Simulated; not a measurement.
# Magnons of LiMnO₂

LiMnO₂ (space group R3̄m, No. 166), a = 3.022 Å and c = 14.650 Å. Magnons computed with PBEsol with a Hubbard term (U − J = 2.4 eV on Mn, a chosen value on which the result depends), from exchange couplings between the atomic moments.

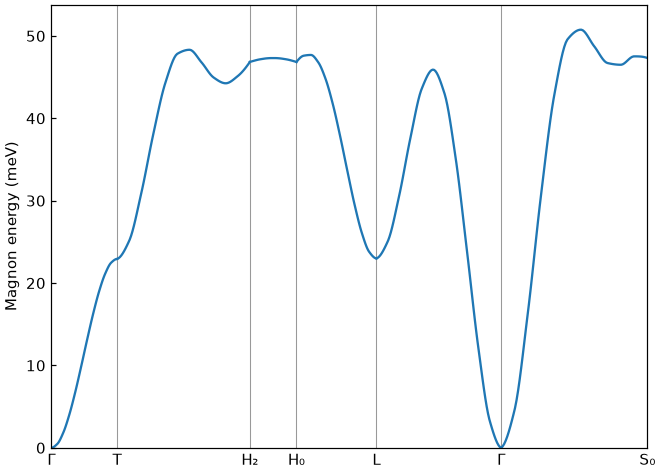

The order computed is ferromagnetic, with moments of 3.56 μB on Mn. Of the magnetic orders that were compared for this material it has the lowest energy; the real crystal may still order differently. The one branch reaches up to 50.8 meV, between S₀ and Γ, about 45 % of the way from S₀. From Γ towards T the energy starts as the square of the wavevector, as it should in a ferromagnet. The calculation is adiabatic: no gap from magnetic anisotropy, and no damping, which in a metal can wash out the upper branches.

The run says nothing on whether this crystal structure is the stable one.

Measured cost: 3 min on 2 threads of Arm Neoverse V2, shared host (SCF, exchange couplings and bands, from a saved state, PBEsol+U, spin-polarised, LiMnO2, 4 atoms, k-mesh 10×10×10, cutoff 420 eV). The earlier runs whose files it reads are not counted.
